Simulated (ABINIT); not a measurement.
**A GW chain in ABINIT: NaHO (R3m)**

Wanted: ground state, empty states, screening and self-energy for NaHO (R3m).

Program: ABINIT 10.8.3. Level of theory: LDA and many-body steps on it, plane waves. Results are calculated unless marked as measured.

## 1. Set-up

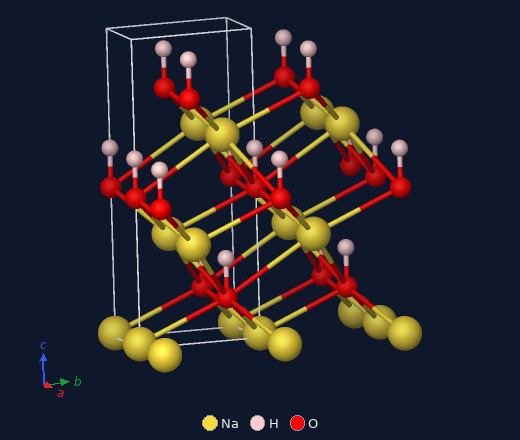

The cell as given, slightly off an axis (sodium yellow, hydrogen pink, oxygen red). 2×2×1 cells are drawn. This picture shows the conventional cell, with its axes. Bonds to atoms that aren't drawn are left out. Some periodic images of atoms are drawn too.

The cell and positions are those that the Materials Project relaxed with its own functionals (PBE, PBE+U or r2SCAN), kept fixed.

## 2. Ground state

This step: ABINIT 10.8.3; DFT, LDA, plane waves, norm-conserving pseudopotentials.

The ground-state density comes first.

Input file run.abi:

```
acell 3*1.0 Angstrom
rprim 
  1.905653384186 1.100229494321 2.540512334809
  -1.905653384186 1.100229494321 2.540512334809
  -0.000000000000 -2.200458988704 2.540512334782
ntypat 3
znucl 11 1 8
natom 3
typat 1 2 3
xred 
  0.014030000000 0.014030000000 0.014030000000
  0.613306000000 0.613306000000 0.613306000000
  0.485869000000 0.485869000000 0.485869000000
pp_dirpath "pseudos"
pseudos "Na.upf, H.upf, O.upf"
ecut 38
ngkpt 6 6 6
nshiftk 1
shiftk 0 0 0
kptopt 1
chksymbreak 0
nband 13
occopt 1
tolvrs 1e-10
nstep 60
prtwf 0
optforces 0
optstress 0
indata_prefix "in"
outdata_prefix "out"
tmpdata_prefix "tmp"
```

Started as:

```console
$ OMP_NUM_THREADS=1 mpirun -n 4 abinit run.abi > log
```

Numbers of over 12 decimals in the logs are rounded to 6 here.

Output:

```text
.Version 10.8.3 of ABINIT. v10.8.2 released Aug 2026.

 Symmetries : space group R3 m (#160); Bravais hR (rhombohedral)
================================================================================
 Values of the parameters that define the memory need of the present run
     intxc =       0    ionmov =       0      iscf =       7    lmnmax =       5
     lnmax =       5     mgfft =      36  mpssoang =       3    mqgrid =    3001
     natom =       3  nloc_mem =       1    nspden =       1   nspinor =       1
    nsppol =       1      nsym =       6    n1xccc =    2501    ntypat =       3
    occopt =       1   xclevel =       1
-    mband =          13        mffmem =           1         mkmem =           8
       mpw =        2432          nfft =       46656          nkpt =          32
================================================================================
  Rough estimation (10% accuracy) of disk space for files :
================================================================================

--------------------------------------------------------------------------------
------------- Echo of variables that govern the present computation ------------
--------------------------------------------------------------------------------
 -outvars: echo values of preprocessed input variables --------
            acell      1.8897261259E+00  1.8897261259E+00  1.8897261259E+00 Bohr

      chksymbreak           0
             ecut      3.80000000E+01 Hartree
-          fftalg         312

              ixc       -1012
              kpt      0.00000000E+00  0.00000000E+00  0.00000000E+00
                       1.66666667E-01  0.00000000E+00  0.00000000E+00
                       3.33333333E-01  0.00000000E+00  0.00000000E+00
                       5.00000000E-01  0.00000000E+00  0.00000000E+00
                       1.66666667E-01  1.66666667E-01  0.00000000E+00
                       3.33333333E-01  1.66666667E-01  0.00000000E+00
                       5.00000000E-01  1.66666667E-01  0.00000000E+00
                      -3.33333333E-01  1.66666667E-01  0.00000000E+00
                      -1.66666667E-01  1.66666667E-01  0.00000000E+00
   [... 21 further rows ...]
                      -3.33333333E-01  5.00000000E-01  3.33333333E-01
                       5.00000000E-01  5.00000000E-01  5.00000000E-01
         kptrlatt        6    0    0      0    6    0      0    0    6
          kptrlen      3.81080512E+01
P           mkmem           8
            natom           3
            nband          13
            ngfft          36      36      36
             nkpt          32
            nstep          60
             nsym           6
           ntypat           3
              occ      2.000000  2.000000  2.000000  2.000000  2.000000  2.000000
                       2.000000  2.000000  0.000000  0.000000  0.000000  0.000000
                       0.000000
        optforces           0
        optstress           0
            prtwf           0
            rprim      1.9056533842E+00  1.1002294943E+00  2.5405123348E+00
[...]
spgroup         160

           tolvrs      1.00000000E-10

             xred      1.4030000000E-02  1.4030000000E-02  1.4030000000E-02
[...]
znucl       11.00000    1.00000    8.00000

================================================================================

 chkinp: Checking input parameters for consistency.

================================================================================
== DATASET  1 ==================================================================
-   mpi_nproc: 4, omp_nthreads: 1 (-1 if OMP is not activated)

--- !DatasetInfo
iteration_state: {dtset: 1, }
dimensions: {natom: 3, nkpt: 32, mband: 13, nsppol: 1, nspinor: 1, nspden: 1, mpw: 2432, }
cutoff_energies: {ecut:  38.0, pawecutdg:  -1.0, }
electrons: {nelect:   1.60000000E+01, charge:   0.00000000E+00, occopt:   1.00000000E+00, tsmear:   1.00000000E-02, }

 Real(R)+Recip(G) space primitive vectors, cartesian coordinates (Bohr,Bohr^-1):
 R(1)=  3.6011630  2.0791324  4.8008725  G(1)=  0.1388440  0.0801616  0.0694318
 R(2)= -3.6011630  2.0791324  4.8008725  G(2)= -0.1388440  0.0801616  0.0694318
 R(3)=  0.0000000 -4.1582648  4.8008725  G(3)=  0.0000000 -0.1603233  0.0694318
 Unit cell volume ucvol=  2.1567329E+02 bohr^3
 Angles (23,13,12)=  6.90815328E+01  6.90815328E+01  6.90815328E+01 degrees

 getcut: wavevector=  0.0000  0.0000  0.0000  ngfft=  36  36  36
         ecut(hartree)=     38.000   => boxcut(ratio)=   2.04363

--- Pseudopotential description ------------------------------------------------
- Na Generated using ONCVPSP code by D. R. Hamann
- 11.00000   9.00000  180309                  znucl, zion, pspdat
12 -1012 1 -1 1968                            pspcod,pspxc,lmax,lloc,mmax
     nproj     2     2     0
  pspatm : epsatm=    9.37365322
         --- l  ekb(1:nproj) -->
[...]
pspatm: atomic psp has been read  and splines computed

- H Generated using ONCVPSP code by D. R. Hamann
-  1.00000   1.00000  180309                  znucl, zion, pspdat
12 -1012 1 -1 1180                            pspcod,pspxc,lmax,lloc,mmax
     nproj     2     1     0
  pspatm : epsatm=    0.35439867
         --- l  ekb(1:nproj) -->
[...]
1   -0.275071
 pspatm: atomic psp has been read  and splines computed

- O Generated using ONCVPSP code by D. R. Hamann
-  8.00000   6.00000  201201                  znucl, zion, pspdat
12 -1012 2 -1 926                             pspcod,pspxc,lmax,lloc,mmax
     nproj     2     2     1
  pspatm : epsatm=    6.27558587
         --- l  ekb(1:nproj) -->
[...]
2   -1.033686
 pspatm: atomic psp has been read  and splines computed

   2.56058204E+02                                ecore*ucvol(ha*bohr**3)
--------------------------------------------------------------------------------

_setup2: Arith. and geom. avg. npw (full set) are    2412.560    2412.546

================================================================================

--- !BeginCycle
iteration_state: {dtset: 1, }
solver: {iscf: 7, nstep: 60, nline: 4, wfoptalg: 0, }
tolerances: {tolvrs: 1.00E-10, }

     iter   Etot(hartree)      deltaE(h)  residm     vres2
 ETOT  1  -62.606052113920    -6.261E+01 6.686E-02 5.255E+02
 ETOT  2  -62.563025706743     4.303E-02 4.355E-03 5.803E+02
 ETOT  3  -62.752312079257    -1.893E-01 5.190E-03 2.018E+01
 ETOT  4  -62.757293969079    -4.982E-03 7.267E-04 3.498E-01
 ETOT  5  -62.757392883354    -9.891E-05 1.499E-04 7.929E-03
 ETOT  6  -62.757394711601    -1.828E-06 1.323E-04 4.952E-04
 ETOT  7  -62.757394825573    -1.140E-07 2.041E-05 1.016E-05
 ETOT  8  -62.757394828566    -2.993E-09 5.722E-05 1.195E-06
 ETOT  9  -62.757394828776    -2.102E-10 1.377E-05 1.459E-07
 ETOT 10  -62.757394828815    -3.894E-11 3.740E-05 4.435E-10
 ETOT 11  -62.757394828814     4.263E-13 8.897E-06 1.832E-11

 At SCF step   11       vres2   =  1.83E-11 < tolvrs=  1.00E-10 =>converged.

--- !ResultsGS
iteration_state: {dtset: 1, }
comment   : Summary of ground state results
lattice_vectors:
- [  3.6011630,   2.0791324,   4.8008725, ]
- [ -3.6011630,   2.0791324,   4.8008725, ]
- [ -0.0000000,  -4.1582648,   4.8008725, ]
lattice_lengths: [   6.35134,    6.35134,    6.35134, ]
lattice_angles: [ 69.082,  69.082,  69.082, ] # degrees, (23, 13, 12)
lattice_volume:   2.1567329E+02
convergence: {deltae:  4.263E-13, res2:  1.832E-11, residm:  8.897E-06, diffor:  0.000E+00, }
etotal    :  -6.27573948E+01
entropy   :   0.00000000E+00
fermie    :  -2.58065891E-02
cartesian_stress_tensor: null
pressure_GPa: null
xred      :
- [  1.4030E-02,   1.4030E-02,   1.4030E-02, Na]
- [  6.1331E-01,   6.1331E-01,   6.1331E-01,  H]
- [  4.8587E-01,   4.8587E-01,   4.8587E-01,  O]
cartesian_forces: null
force_length_stats: {min: null, max: null, mean: null, }

 Integrated electronic density in atomic spheres:
 ------------------------------------------------
 Atom  Sphere_radius  Integrated_density
[...]
2        2.00000          3.45849196
    3        2.00000          6.26160972
================================================================================

 ----iterations are completed or convergence reached----

 Mean square residual over all n,k,spin=   22.603E-09; max=  88.970E-07
 reduced coordinates (array xred) for    3 atoms
       0.014030000000      0.014030000000      0.014030000000
       0.613306000000      0.613306000000      0.613306000000
       0.485869000000      0.485869000000      0.485869000000
 rms dE/dt=  0.0000E+00; max dE/dt=  0.0000E+00; dE/dt below (all hartree)
    1       0.000000000000      0.000000000000      0.000000000000
    2       0.000000000000      0.000000000000      0.000000000000
    3       0.000000000000      0.000000000000      0.000000000000

 cartesian coordinates (angstrom) at end:
    1     -0.000000    -8.7e-13     0.106930
    2     -0.000000    -3.803e-11     4.674334
    3      0.000000    -3.012e-11     3.703069
 length scales=  1.889726125908  1.889726125908  1.889726125908 bohr
              =  1.000000000000  1.000000000000  1.000000000000 angstroms
 prteigrs : about to open file out_EIG
 Fermi (or HOMO) energy (hartree) =  -0.02581   Average Vxc (hartree)=  -0.34463
 Eigenvalues (hartree) for nkpt=  32  k points:
 kpt#   1, nband= 13, wtk=  0.00463, kpt=  0.0000  0.0000  0.0000 (reduced coord)
  -1.81051   -0.79962   -0.79962   -0.79887   -0.64460   -0.14598   -0.02581   -0.02581
   0.08719    0.44655    0.44655    0.45892    0.59542
 prteigrs : prtvol=0 or 1, do not print more k-points.

--- !EnergyTerms
iteration_state     : {dtset: 1, }
comment             : Components of total free energy in Hartree
kinetic             :  3.93727083942869E+01
hartree             :  2.14289203036214E+01
xc                  : -1.11610480363769E+01
Ewald energy        : -3.50023687077107E+01
psp_core            :  1.18725044553428E+00
local_psp           : -6.09528000717951E+01
non_local_psp       : -1.76300571563742E+01
total_energy        : -6.27573948288145E+01
total_energy_eV     : -1.70771571047840E+03
band_energy         : -1.02548928020765E+01

== END DATASET(S) ==============================================================
================================================================================

 -outvars: echo values of variables after computation  --------
           etotal     -6.2757394829E+01
            nband          13
             nkpt          32
          spgroup         160
 [... the other variables as echoed above ...]

 Calculation completed.
```

The job ended after 7.8 s (4 MPI ranks of Arm Neoverse V2, shared host; peak memory 0.28 GiB; 31 s of CPU time).

This step gave:

* total energy: -1707.7157 eV
* gap: 3.075 eV
* k of the valence top: 0, 0, 0
* k of the conduction bottom: 0, 0, 0
* least direct gap: 3.075 eV

The gap is direct, at Γ.

(Continued in part 2 of 3.)

[Paths, hosts, dates, memory and timing lines, banners, echoed tables and standing remarks are left out of the program output.]

[Logs are printed without paths, hosts, clocks, repeated set-up lines and the standing remarks that a program may print on its own settings, such as how far it seeks lower states.]

[Runs of the session that timed out or met a known fault of the program may be left out.]

[Hosts, paths, dates, database ids (printed as entryN), source tags and the programs' standing remarks are cut or masked in the printed files.]

[G0W0 gaps are taken among the corrected bands and points alone; a level outside them can change the order at an edge.]

[Where the unnamed code stands beside ABINIT at settings called matched, ABINIT's density can come from a denser mesh and the files from another edition; pairs whose starting gaps differed by over 0.03 eV were left out, so agreement reads better than it is.]
